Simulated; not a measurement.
# V_S(1) in SrAl₂S₄ by LDA and PBEsol

An S vacancy (V_S(1)) in SrAl₂S₄ (Cccm), in a supercell of 56 atoms, run with LDA and with PBEsol, both on PBEsol geometries, the first with 1 × 1 × 1 k-points, the second with 2 × 2 × 2 k-points. Chemical potentials are those of the pure elements in each functional. For S this is the S-rich limit, where the defect costs the most; other conditions shift all charge states alike. Each panel has its own valence edge at zero. The table lists the levels that lie inside the gap in both.

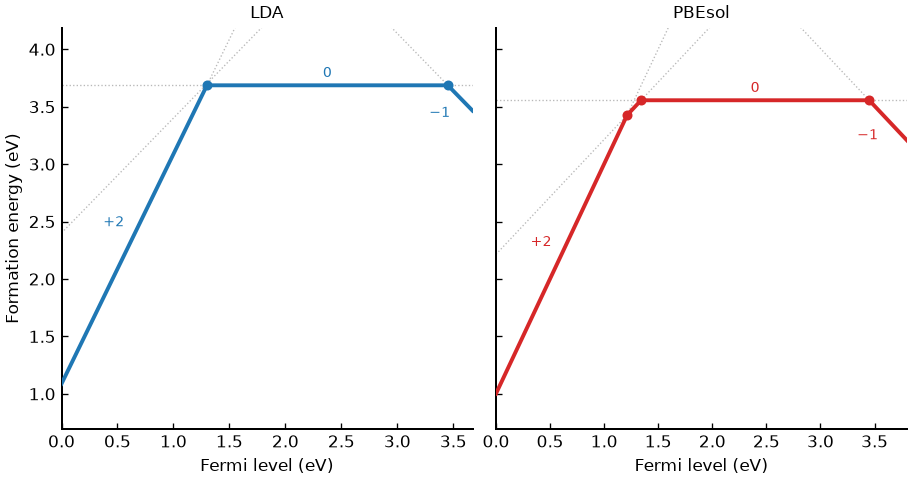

| level above the valence edge (eV) | LDA | PBEsol |
| --- | --- | --- |
| ε(+2/+1) | 1.31 | 1.21 |
| ε(+2/0) | 1.30 | 1.28 |
| ε(+1/0) | 1.29 | 1.34 |
| ε(0/−1) | 3.45 | 3.45 |
| gap | 3.67 | 3.80 |

The gap opens from 3.67 eV in LDA to 3.80 eV in PBEsol. Through the gap the lowest state goes +2 → 0 → −1 in LDA and +2 → +1 → 0 → −1 in PBEsol. Of the levels inside both gaps, counted from each one's valence edge, ε(+2/+1) moves the most, down by 0.10 eV. The k-points differ too, so differences of a tenth of an eV needn't come from the functional. Charge states from +2 to −1 were run. Dotted lines continue the other charge states. The host's structure is taken as given; whether SrAl₂S₄ has it at room conditions isn't tested.

Values given without a source come from calculations.

Measured cost of this study's runs, whether or not they are used above, all on 4 threads of Arm Neoverse V1, shared host:

| run | level | formula | atoms | charge | k-mesh | cutoff | runs | wall time |
| --- | --- | --- | --- | --- | --- | --- | --- | --- |
| relaxation of atoms | PBEsol, spin-polarised | Sr8Al16S31 | 55 | -1 to +1 | 1×1×1 | 420 eV | 2 | 3.8 to 5.2 min each |
| relaxation of atoms | PBEsol | Sr8Al16S31 | 55 | 0 to +2 | 1×1×1 | 420 eV | 2 | 65 s to 1.8 min each |
| relaxation of atoms | PBEsol | SrAl2S4 | 28 | 0 | 1×1×2 | 420 eV | 1 | 9.2 s |
| SCF and bands | PBEsol | SrAl2S4 | 14 | 0 | 6×6×3 | 420 eV | 2 | 2.3 min each |
| SCF and fields at the nuclei, from a saved state | PBEsol, spin-polarised | Sr8Al16S31 | 55 | -1 to +1 | 2×2×2 | 420 eV | 2 | 2.8 to 3.1 min each |
| SCF, from a saved state | PBEsol | Sr8Al16S31 | 55 | 0 to +2 | 2×2×2 | 420 eV | 5 | 71 to 88 s each |
| SCF | PBEsol | SrAl2S4 | 28 | 0 | 2×2×4 | 420 eV | 1 | 26 s |
| place-levels (post-processing) | PBEsol | Sr8Al16S31 | 55 | 0 | – | – | 1 | 0.49 s |
| SCF | LDA, spin-polarised | Sr8Al16S31 | 55 | -1 to +1 | 1×1×1 | 420 eV | 2 | 43 to 45 s each |
| SCF | LDA | Sr8Al16S31 | 55 | 0 to +2 | 1×1×1 | 420 eV | 2 | 17 to 19 s each |
| SCF | LDA | SrAl2S4 | 28 | 0 | 1×1×2 | 420 eV | 1 | 6.9 s |
| SCF and bands | LDA | SrAl2S4 | 14 | 0 | 6×6×3 | 420 eV | 1 | 2 min |
| place-levels (post-processing) | LDA | Sr8Al16S31 | 55 | 0 | – | – | 1 | 0.26 s |

Each time is that of one step. Some steps read the files of earlier runs, which need not all be listed here.
